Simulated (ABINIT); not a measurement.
BaS: dielectric calculation (part 1 of 2)

- system: BaS (2 atoms in the cell)
- method: Kohn-Sham DFT of a periodic cell, PBE, PseudoDojo NC SR PBE v0.4.1 standard, no spin polarisation (ABINIT 10.8.3)

The structure derives from an entry of the Crystallography Open Database.

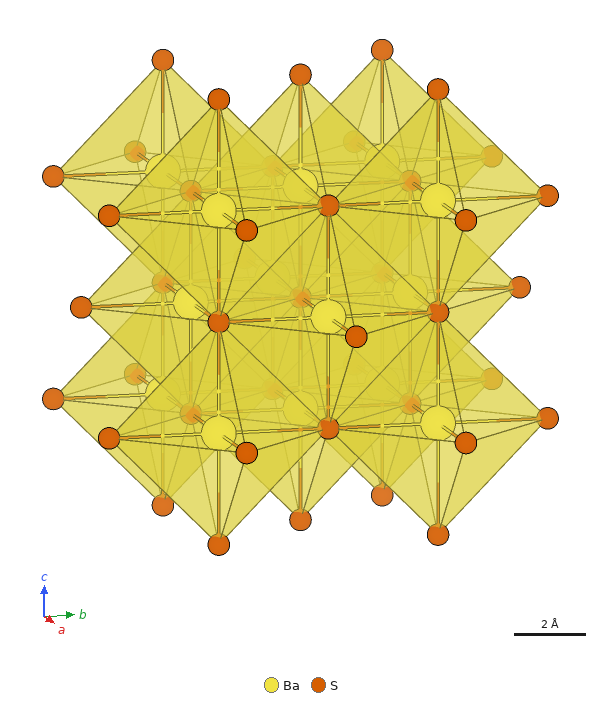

*The structure as given in the input (polyhedral view of the cell 4 times as large as that of the calculation, set on its symmetry axes, seen slightly off an axis; polyhedra are completed across the faces of the cell). An atom can appear more than once, as a periodic image.*

### Input
```
# Datasets
ndtset 3

# Pseudopotentials
pp_dirpath "./"
pseudos "Ba.upf, S.upf"

# Structure
acell 3*1.0
rprim
     0.0000000000     6.0353128105     6.0353128105
     6.0353128105     0.0000000000     6.0353128105
     6.0353128105     6.0353128105     0.0000000000
ntypat 2
znucl 56 16
natom 2
typat 1 2
xred
            0.0            0.0            0.0
            1/2            1/2            1/2

# Plane-wave basis
ecut 20.0

# k points
ngkpt 4 4 4
nshiftk 4
shiftk
     0.5000000000     0.5000000000     0.5000000000
     0.5000000000     0.0000000000     0.0000000000
     0.0000000000     0.5000000000     0.0000000000
     0.0000000000     0.0000000000     0.5000000000

# Exchange and correlation
ixc 11

# Bands and occupations
nband 8
occopt 1

# SCF cycle
nstep 80
diemac 6.0

# Output
prteig 0
prtebands 0
prtwf 0
prtden 0
prtpot 0

# Dataset 1: ground state
kptopt1 1
tolvrs1 1.0e-15
prtwf1 1

# Dataset 2: derivatives of the wave functions by k
iscf2 -3
rfelfd2 2
rfdir2 1 1 1
getwfk2 1
kptopt2 2
nqpt2 1
qpt2 0.0 0.0 0.0
tolwfr2 1.0e-18
prtwf2 1

# Dataset 3: response at q = 0 to electric field
rfelfd3 3
rfdir3 1 1 1
getwfk3 1
getddk3 2
kptopt3 2
nqpt3 1
qpt3 0.0 0.0 0.0
tolvrs3 1.0e-8
```

### File mrgddb.in
```
merged_DDB
BaS
2
runo_DS1_DDB
runo_DS3_DDB
```

### File anaddb.abi
```
ddb_filepath "merged_DDB"
output_file "anaddb.abo"
outdata_prefix "ana"
asr 1
chneut 1
dipdip 1
dieflag 2
enunit 0
```

Command:
```bash
mpirun --bind-to none -np 4 abinit run.abi > log 2>&1
mrgddb < mrgddb.in > mrgddb.log 2>&1
anaddb anaddb.abi > anaddb.log 2>&1
```

### Log
```
.Version 10.8.3 of ABINIT
 DATASET    1 : space group Fm -3 m (#225); Bravais cF (face-center cubic)
================================================================================
 Values of the parameters that define the memory need for DATASET  1.
     intxc =       0    ionmov =       0      iscf =       7    lmnmax =       6
     lnmax =       6     mgfft =      36  mpssoang =       3    mqgrid =    3001
     natom =       2  nloc_mem =       1    nspden =       1   nspinor =       1
    nsppol =       1      nsym =      48    n1xccc =    2501    ntypat =       2
    occopt =       1   xclevel =       2
       mpw =        1892          nfft =       46656          nkpt =          10
================================================================================
================================================================================

 DATASET    2 : space group Fm -3 m (#225); Bravais cF (face-center cubic)
================================================================================
 Values of the parameters that define the memory need for DATASET  2 (RF).
     intxc =       0      iscf =      -3    lmnmax =       6     lnmax =       6
     mgfft =      36  mpssoang =       3    mqgrid =    3001     natom =       2
  nloc_mem =       1    nspden =       1   nspinor =       1    nsppol =       1
      nsym =      48    n1xccc =    2501    ntypat =       2    occopt =       1
   xclevel =       2
      nfft =       46656          nkpt =         128
================================================================================
================================================================================

 DATASET    3 : space group Fm -3 m (#225); Bravais cF (face-center cubic)
================================================================================
 Values of the parameters that define the memory need for DATASET  3 (RF).
     intxc =       0      iscf =       7    lmnmax =       6     lnmax =       6
     mgfft =      36  mpssoang =       3    mqgrid =    3001     natom =       2
  nloc_mem =       1    nspden =       1   nspinor =       1    nsppol =       1
      nsym =      48    n1xccc =    2501    ntypat =       2    occopt =       1
   xclevel =       2
      nfft =       46656          nkpt =         128
================================================================================
================================================================================

--------------------------------------------------------------------------------
------------- Echo of variables that govern the present computation ------------
--------------------------------------------------------------------------------
 -outvars: echo values of preprocessed input variables --------
            acell      1.0000000000E+00  1.0000000000E+00  1.0000000000E+00 Bohr
              amu      1.37327000E+02  3.20660000E+01
           diemac      6.00000000E+00
             ecut      2.00000000E+01 Hartree
           getddk1          0
           getddk2          0
           getddk3          2
           getwfk1          0
           getwfk2          1
           getwfk3          1
             iscf1          7
             iscf2         -3
             iscf3          7
              ixc          11
           jdtset        1    2    3
                       outvar_i_n : Printing only first  50 k-points.
           kptopt1          1
           kptopt2          2
           kptopt3          2
         kptrlatt        4   -4    4     -4    4    4     -4   -4    4
          kptrlen      4.82825025E+01
            natom           2
            nband1          8
            nband2          8
            nband3          8
           ndtset           3
            ngfft          36      36      36
             nkpt1         10
             nkpt2        128
             nkpt3        128
             nqpt1          0
             nqpt2          1
             nqpt3          1
            nstep          80
             nsym          48
           ntypat           2
        optdriver1          0
        optdriver2          1
        optdriver3          1
           prtden           0
        prtebands           0
           prteig           0
            prtwf1          1
            prtwf2          1
            prtwf3          0
           rfelfd1          0
           rfelfd2          2
           rfelfd3          3
            rprim      0.0000000000E+00  6.0353128105E+00  6.0353128105E+00
                       6.0353128105E+00  0.0000000000E+00  6.0353128105E+00
                       6.0353128105E+00  6.0353128105E+00  0.0000000000E+00
           shiftk      5.00000000E-01  5.00000000E-01  5.00000000E-01
          spgroup         225
           tolvrs1     1.00000000E-15
           tolvrs2     0.00000000E+00
           tolvrs3     1.00000000E-08
           tolwfr1     0.00000000E+00
           tolwfr2     1.00000000E-18
           tolwfr3     0.00000000E+00
            typat      1  2
                       outvars : Printing only first  50 k-points.
           xangst      0.0000000000E+00  0.0000000000E+00  0.0000000000E+00
                       3.1937499978E+00  3.1937499978E+00  3.1937499978E+00
            xcart      0.0000000000E+00  0.0000000000E+00  0.0000000000E+00
                       6.0353128105E+00  6.0353128105E+00  6.0353128105E+00
             xred      0.0000000000E+00  0.0000000000E+00  0.0000000000E+00
                       5.0000000000E-01  5.0000000000E-01  5.0000000000E-01
            znucl       56.00000   16.00000

================================================================================

 chkinp: Checking input parameters for consistency, jdtset=   1.

 chkinp: Checking input parameters for consistency, jdtset=   2.

 chkinp: Checking input parameters for consistency, jdtset=   3.

================================================================================
== DATASET  1 ==================================================================

--- !DatasetInfo
iteration_state: {dtset: 1, }
dimensions: {natom: 2, nkpt: 10, mband: 8, nsppol: 1, nspinor: 1, nspden: 1, mpw: 1892, }
cutoff_energies: {ecut:  20.0, pawecutdg:  -1.0, }
electrons: {nelect:   1.60000000E+01, charge:   0.00000000E+00, occopt:   1.00000000E+00, tsmear:   1.00000000E-02, }
meta: {optdriver: 0, ionmov: 0, optcell: 0, iscf: 7, paral_kgb: 0, }
...

 Exchange-correlation functional for the present dataset will be:
  GGA: Perdew-Burke-Ernzerhof functional - ixc=11
  J.P.Perdew, K.Burke, M.Ernzerhof, PRL 77, 3865 (1996)

 Real(R)+Recip(G) space primitive vectors, cartesian coordinates (Bohr,Bohr^-1):
 R(1)=  0.0000000  6.0353128  6.0353128  G(1)= -0.0828457  0.0828457  0.0828457
 R(2)=  6.0353128  0.0000000  6.0353128  G(2)=  0.0828457 -0.0828457  0.0828457
 R(3)=  6.0353128  6.0353128  0.0000000  G(3)=  0.0828457  0.0828457 -0.0828457
 Unit cell volume ucvol=  4.3967255E+02 bohr^3
 Angles (23,13,12)=  6.00000000E+01  6.00000000E+01  6.00000000E+01 degrees

 getcut: wavevector=  0.0000  0.0000  0.0000  ngfft=  36  36  36
         ecut(hartree)=     20.000   => boxcut(ratio)=   2.09511

--- Pseudopotential description ------------------------------------------------
- pspini: atom type   1  psp file is ./Ba.upf
  56.00000  10.00000  171031                  znucl, zion, pspdat
12 -101130 2 -1 1958                          pspcod,pspxc,lmax,lloc,mmax
     nproj     2     2     2

- pspini: atom type   2  psp file is ./S.upf
  16.00000   6.00000  171031                  znucl, zion, pspdat
12 -101130 2 -1 1146                          pspcod,pspxc,lmax,lloc,mmax
     nproj     2     2     2

   5.72315469E+02                                ecore*ucvol(ha*bohr**3)
--------------------------------------------------------------------------------

================================================================================

--- !BeginCycle
iteration_state: {dtset: 1, }
solver: {iscf: 7, nstep: 80, nline: 4, wfoptalg: 0, }
tolerances: {tolvrs: 1.00E-15, }
...

     iter   Etot(hartree)      deltaE(h)  residm     vres2
 ETOT  1  -39.245088246259    -3.925E+01 3.798E-02 9.911E+01
 ETOT  2  -39.273134436547    -2.805E-02 7.181E-06 3.022E+01
 ETOT  3  -39.281196816834    -8.062E-03 1.510E-04 3.935E-01
 ETOT  4  -39.281273318269    -7.650E-05 3.950E-06 1.278E-02
 ETOT  5  -39.281276299525    -2.981E-06 8.325E-08 4.323E-04
 ETOT  6  -39.281276357773    -5.825E-08 2.521E-09 2.415E-06
 ETOT  7  -39.281276358024    -2.512E-10 3.086E-12 4.058E-08
 ETOT  8  -39.281276358028    -3.858E-12 9.494E-14 3.854E-09
 ETOT  9  -39.281276358028    -2.345E-13 2.903E-14 4.455E-12
 ETOT 10  -39.281276358028    -5.898E-13 1.085E-17 8.213E-14
 ETOT 11  -39.281276358028     8.527E-13 5.906E-19 4.290E-15
 ETOT 12  -39.281276358028    -7.248E-13 3.879E-20 7.076E-18

 At SCF step   12       vres2   =  7.08E-18 < tolvrs=  1.00E-15 =>converged.

 Cartesian components of stress tensor (hartree/bohr^3)
  sigma(1 1)= -3.45415552E-05  sigma(3 2)=  0.00000000E+00
  sigma(2 2)= -3.45415552E-05  sigma(3 1)=  0.00000000E+00
  sigma(3 3)= -3.45415552E-05  sigma(2 1)=  0.00000000E+00

--- !ResultsGS
iteration_state: {dtset: 1, }
comment   : Summary of ground state results
lattice_vectors:
- [  0.0000000,   6.0353128,   6.0353128, ]
- [  6.0353128,   0.0000000,   6.0353128, ]
- [  6.0353128,   6.0353128,   0.0000000, ]
lattice_lengths: [   8.53522,    8.53522,    8.53522, ]
lattice_angles: [ 60.000,  60.000,  60.000, ] # degrees, (23, 13, 12)
lattice_volume:   4.3967255E+02
convergence: {deltae: -7.248E-13, res2:  7.076E-18, residm:  3.879E-20, diffor: null, }
etotal    :  -3.92812764E+01
entropy   :   0.00000000E+00
fermie    :   1.27743171E-01
cartesian_stress_tensor: # hartree/bohr^3
- [ -3.45415552E-05,   0.00000000E+00,   0.00000000E+00, ]
- [  0.00000000E+00,  -3.45415552E-05,   0.00000000E+00, ]
- [  0.00000000E+00,   0.00000000E+00,  -3.45415552E-05, ]
pressure_GPa:   1.0162E+00
xred      :
- [  0.0000E+00,   0.0000E+00,   0.0000E+00, Ba]
- [  5.0000E-01,   5.0000E-01,   5.0000E-01,  S]
cartesian_forces: # hartree/bohr
- [ -0.00000000E+00,  -0.00000000E+00,  -0.00000000E+00, ]
- [ -0.00000000E+00,  -0.00000000E+00,  -0.00000000E+00, ]
force_length_stats: {min:   0.00000000E+00, max:   0.00000000E+00, mean:   0.00000000E+00, }
...

 Integrated electronic density in atomic spheres:
 ------------------------------------------------
 Atom  Sphere_radius  Integrated_density
    1        2.00000          5.25424977
    2        2.00000          3.90703099
================================================================================

 ----iterations are completed or convergence reached----

 Mean square residual over all n,k,spin=   10.438E-21; max=  38.789E-21
 reduced coordinates (array xred) for    2 atoms
       0.000000000000      0.000000000000      0.000000000000
       0.500000000000      0.500000000000      0.500000000000
 rms dE/dt=  0.0000E+00; max dE/dt=  0.0000E+00; dE/dt below (all hartree)
    1       0.000000000000      0.000000000000      0.000000000000
    2       0.000000000000      0.000000000000      0.000000000000

 cartesian coordinates (angstrom) at end:
    1      0.00000000000000     0.00000000000000     0.00000000000000
    2      3.19374999782086     3.19374999782086     3.19374999782086

 cartesian forces (hartree/bohr) at end:
    1     -0.00000000000000    -0.00000000000000    -0.00000000000000
    2     -0.00000000000000    -0.00000000000000    -0.00000000000000
 frms,max,avg= 0.0000000E+00 0.0000000E+00   0.000E+00  0.000E+00  0.000E+00 h/b

 cartesian forces (eV/Angstrom) at end:
    1     -0.00000000000000    -0.00000000000000    -0.00000000000000
    2     -0.00000000000000    -0.00000000000000    -0.00000000000000
 frms,max,avg= 0.0000000E+00 0.0000000E+00   0.000E+00  0.000E+00  0.000E+00 e/A
 length scales=  1.000000000000  1.000000000000  1.000000000000 bohr
              =  0.529177210544  0.529177210544  0.529177210544 angstroms
 Fermi (or HOMO) energy (hartree) =   0.12774   Average Vxc (hartree)=  -0.32348
 Eigenvalues (hartree) for nkpt=  10  k points:
 kpt#   1, nband=  8, wtk=  0.09375, kpt= -0.1250 -0.2500  0.0000 (reduced coord)
  -0.82144   -0.29502   -0.27447   -0.27398   -0.22039    0.09279    0.12143    0.12444
 prteigrs : prtvol=0 or 1, do not print more k-points.

--- !EnergyTerms
iteration_state     : {dtset: 1, }
comment             : Components of total free energy in Hartree
kinetic             :  1.04136197310956E+01
hartree             :  4.59947913729489E+00
xc                  : -9.90354208458200E+00
Ewald energy        : -3.12456541999302E+01
psp_core            :  1.30168570550410E+00
local_psp           : -1.93925887976586E+01
non_local_psp       :  4.94572415024790E+00
total_energy        : -3.92812763580283E+01
total_energy_eV     : -1.06889798321343E+03
band_energy         : -3.15297553247469E+00
...

 Cartesian components of stress tensor (hartree/bohr^3)
  sigma(1 1)= -3.45415552E-05  sigma(3 2)=  0.00000000E+00
  sigma(2 2)= -3.45415552E-05  sigma(3 1)=  0.00000000E+00
  sigma(3 3)= -3.45415552E-05  sigma(2 1)=  0.00000000E+00

-Cartesian components of stress tensor (GPa)         [Pressure=  1.0162E+00 GPa]
- sigma(1 1)= -1.01624764E+00  sigma(3 2)=  0.00000000E+00
- sigma(2 2)= -1.01624764E+00  sigma(3 1)=  0.00000000E+00
- sigma(3 3)= -1.01624764E+00  sigma(2 1)=  0.00000000E+00

================================================================================
== DATASET  2 ==================================================================

--- !DatasetInfo
iteration_state: {dtset: 2, }
dimensions: {natom: 2, nkpt: 128, mband: 8, nsppol: 1, nspinor: 1, nspden: 1, mpw: 1892, }
cutoff_energies: {ecut:  20.0, pawecutdg:  -1.0, }
electrons: {nelect:   1.60000000E+01, charge:   0.00000000E+00, occopt:   1.00000000E+00, tsmear:   1.00000000E-02, }
meta: {optdriver: 1, rfelfd: 2, }
...

 mkfilename : getwfk/=0, take file _WFK from output of DATASET   1.

 Exchange-correlation functional for the present dataset will be:
  GGA: Perdew-Burke-Ernzerhof functional - ixc=11
  J.P.Perdew, K.Burke, M.Ernzerhof, PRL 77, 3865 (1996)
```
